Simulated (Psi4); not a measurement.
# CSeO (carbonyl selenide): TPSS/def2-TZVP

What is the vertical ionisation energy of CSeO (carbonyl selenide) at TPSS/def2-TZVP? 

The results are computed with Psi4 1.11.

**Measured values to compare with.**

From NIST CCCBDB, for the gas: dipole moment 0.75 D.

The results are compared with them further down.

## 1. The molecule

CSeO has 3 atoms, charge 0, and is taken as a singlet. SMILES: `O=C=[Se]`. Geometry: relaxed at PBE0-D4/def2-TZVP.

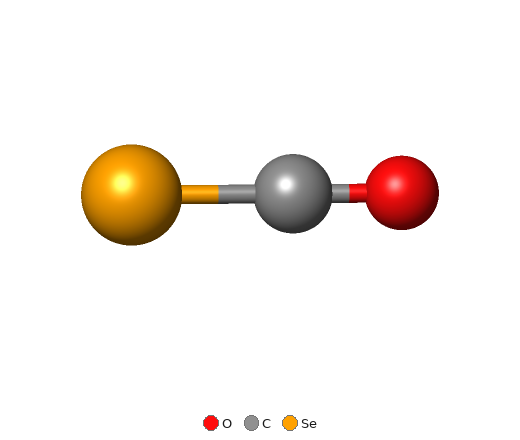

Viewed from a chosen angle; oxygen red, carbon grey, selenium orange.

## 2. Energy and forces at TPSS/def2-TZVP

Contents of job.inp:

```
memory 2200 mb

molecule {
  0 1
  O     -0.819960     0.994920    -0.346520
  C     -0.114120     0.138480    -0.048230
  Se     0.934090    -1.133390     0.394750
  symmetry c1
  no_reorient
  no_com
}

set basis def2-TZVP
set reference rks
set puream true
set e_convergence 1e-09
set d_convergence 1e-08
set scf_type pk
set dft_radial_points 99
set dft_spherical_points 590

gradient("tpss")
```

Run with:

```console
$ psi4 -i job.inp -o job.out -n 1
```

job.out:

```text
[...]
  Running in c1 symmetry.
[...]
  Nuclear repulsion =  135.757233553286937
[...]
  Multiplicity = 1
[...]
  Nalpha       = 24
  Nbeta        = 24
[...]
    Number of basis functions: 110
[...]
   @RKS iter   1: -2514.10495060026460   -1.72708e+00   2.00458e-02 DIIS/ADIIS
[...]
   @RKS iter  12: -2514.89336573565242   -4.54747e-12   2.07561e-09 DIIS
[...]
    Orbital Energies [Eh]
    ---------------------
    Doubly Occupied:
       1A   -452.823299     2A    -57.566661     3A    -51.637747
       4A    -51.634870     5A    -51.634870     6A    -18.972393
       7A    -10.135109     8A     -7.632539     9A     -5.595077
      10A     -5.585169    11A     -5.585169    12A     -2.000105
      13A     -1.995963    14A     -1.995963    15A     -1.988291
      16A     -1.988291    17A     -1.077493    18A     -0.724286
      19A     -0.505654    20A     -0.434350    21A     -0.434350
      22A     -0.422151    23A     -0.257665    24A     -0.257665
[...]
  @RKS Final Energy: -2514.89336573565242
   => Energetics <=
    Nuclear Repulsion Energy =            135.7572335532869374
    One-Electron Energy =               -3767.0033555787226760
    Two-Electron Energy =                1217.4088035289623804
    DFT Exchange-Correlation Energy =    -101.0560472391788522
    Empirical Dispersion Energy =           0.0000000000000000
    VV10 Nonlocal Energy =                  0.0000000000000000
    Total Energy =                      -2514.8933657356524236
[...]
 Multipole Moments:
 ------------------------------------------------------------------------------------
     Multipole            Electronic (a.u.)      Nuclear  (a.u.)        Total (a.u.)
 ------------------------------------------------------------------------------------
 L = 1.  Multiply by 2.5417464519 to convert [e a0] to [Debye]
 Dipole X            :        -46.1600864           46.3259935            0.1659070
 Dipole Y            :         56.0086353          -56.2099414           -0.2013061
 Dipole Z            :        -19.5073741           19.5774871            0.0701130
 Magnitude           :                                                    0.2701206
[...]
  -Total Gradient:
     Atom            X                  Y                   Z
    ------   -----------------  -----------------  -----------------
       1        0.018267074638    -0.022164979448     0.007719841028
       2       -0.013730178131     0.016660293389    -0.005802603501
       3       -0.004532675901     0.005499564644    -0.001915453790
[...]
```

It took 25 s on 1 thread of Intel Xeon 6975P-C (Granite Rapids), shared host; peak memory 0.88 GiB.

## 3. The doublet cation at the same level

Contents of cose.xyz:

```xyz
3
COSe
O     -0.819960     0.994920    -0.346520
C     -0.114120     0.138480    -0.048230
Se     0.934090    -1.133390     0.394750
```

Contents of calc.py:

```python
import psi4

psi4.set_memory('2200 MB')
psi4.set_num_threads(1)
psi4.set_output_file('run.log', False)

with open('cose.xyz') as f:
    atoms = ''.join(f.readlines()[2:])
molecule = psi4.geometry('1 2\n' + atoms + 'symmetry c1\nno_reorient\nno_com')

psi4.set_options({
    'basis': 'def2-TZVP',
    'reference': 'uks',
    'puream': True,
    'e_convergence': 1e-09,
    'd_convergence': 1e-08,
    'scf_type': 'pk',
    'dft_radial_points': 99,
    'dft_spherical_points': 590,
    'maxiter': 100,
})

e, wfn = psi4.gradient("tpss", return_wfn=True)
psi4.oeprop(wfn, "MULLIKEN_CHARGES", "WIBERG_LOWDIN_INDICES", "LOWDIN_CHARGES")
print('gradient / Eh bohr^-1')
print(e.np.round(6))
print(f'energy = {wfn.energy():.10f} Eh')
```

Run with:

```console
$ python calc.py
```

run.log, cut to the lines that bear on the results:

```text
[...]
  Running in c1 symmetry.
[...]
  Nuclear repulsion =  135.757233553286937
[...]
  Multiplicity = 2
[...]
  Nalpha       = 24
  Nbeta        = 23
[...]
    Number of basis functions: 110
[...]
   @UKS iter   1: -2513.87776049562217   -1.49989e+00   1.89754e-02 DIIS/ADIIS
[...]
   @UKS iter  13: -2514.50717313509722   -9.54969e-12   6.99077e-09 DIIS
[...]
   @S^2 Observed:                7.553851482E-01
[...]
  @UKS Final Energy: -2514.50717313509722
   => Energetics <=
    Nuclear Repulsion Energy =            135.7572335532869374
    One-Electron Energy =               -3752.2702343179244053
    Two-Electron Energy =                1202.7501726798977870
    DFT Exchange-Correlation Energy =    -100.7443450503571967
    Empirical Dispersion Energy =           0.0000000000000000
    VV10 Nonlocal Energy =                  0.0000000000000000
    Total Energy =                      -2514.5071731350972186
[...]
 Multipole Moments:
 ------------------------------------------------------------------------------------
     Multipole            Electronic (a.u.)      Nuclear  (a.u.)        Total (a.u.)
 ------------------------------------------------------------------------------------
 L = 1.  Multiply by 2.5417464519 to convert [e a0] to [Debye]
 Dipole X            :        -45.2834241           46.3259935            1.0425694
 Dipole Y            :         54.9449339          -56.2099414           -1.2650075
 Dipole Z            :        -19.1368946           19.5774871            0.4405925
 Magnitude           :                                                    1.6974441
[...]
  -Total Gradient:
     Atom            X                  Y                   Z
    ------   -----------------  -----------------  -----------------
       1       -0.006750216468     0.008190188219    -0.002852545912
       2        0.034748664119    -0.042162571786     0.014684784937
       3       -0.027993879933     0.033966841128    -0.011830308635
[...]
  Mulliken Charges: (a.u.)
   Center  Symbol    Alpha    Beta     Spin     Total
       1     O     4.01624  3.83115  0.18510  0.15261
       2     C     2.87202  2.92357 -0.05154  0.20441
       3    SE    17.11173 16.24529  0.86644  0.64298
   Total alpha = 24.00000, Total beta = 23.00000, Total charge =  1.00000
  Lowdin Charges: (a.u.)
   Center  Symbol    Alpha    Beta     Spin     Total
[...]
```

The script printed:

```text
gradient / Eh bohr^-1
[[-0.00675   0.00819  -0.002853]
 [ 0.034749 -0.042163  0.014685]
 [-0.027994  0.033967 -0.01183 ]]
energy = -2514.5071731351 Eh
```

Wall time 35 s (1 thread of Intel Xeon 6975P-C (Granite Rapids), shared host); peak memory 0.87 GiB.

## 4. Results

Level: TPSS/def2-TZVP.

| quantity | value |
| --- | --- |
| singlet CSeO: total energy | -2514.89337 Eh |
| singlet CSeO: dipole moment | 0.69 D |
| singlet CSeO: HOMO energy | -7.01 eV |
| singlet CSeO: LUMO energy | -1.84 eV |
| singlet CSeO: HOMO–LUMO gap | 5.17 eV |
| singlet CSeO: largest force on an atom | 1.529 eV/Å |
| doublet cation: total energy | -2514.50717 Eh |
| doublet cation: HOMO energy (highest over α and β) | -14.39 eV |
| doublet cation: LUMO energy (lowest over α and β) | -13.98 eV |
| doublet cation: ⟨S²⟩ | 0.755 |
| doublet cation: largest force on an atom | 2.909 eV/Å |
| vertical ionisation energy (to the doublet cation) | 10.509 eV |

In words: The vertical ionisation energy comes to 10.51 eV (242 kcal/mol). The largest force (singlet CSeO) is 1.53 eV/Å: the shape isn't a stationary point for this species at this level. The negative HOMO energy of the first species, 7.01 eV, lies 3.50 eV below that difference. At TPSS/def2-TZVP: Experiment gives 0.75 D for the dipole moment (NIST CCCBDB), so the computed value is 0.06 D (8 %) too low. Mulliken charges (doublet cation) run from +0.15 on O1 to +0.64 on Se3; they depend strongly on the basis.
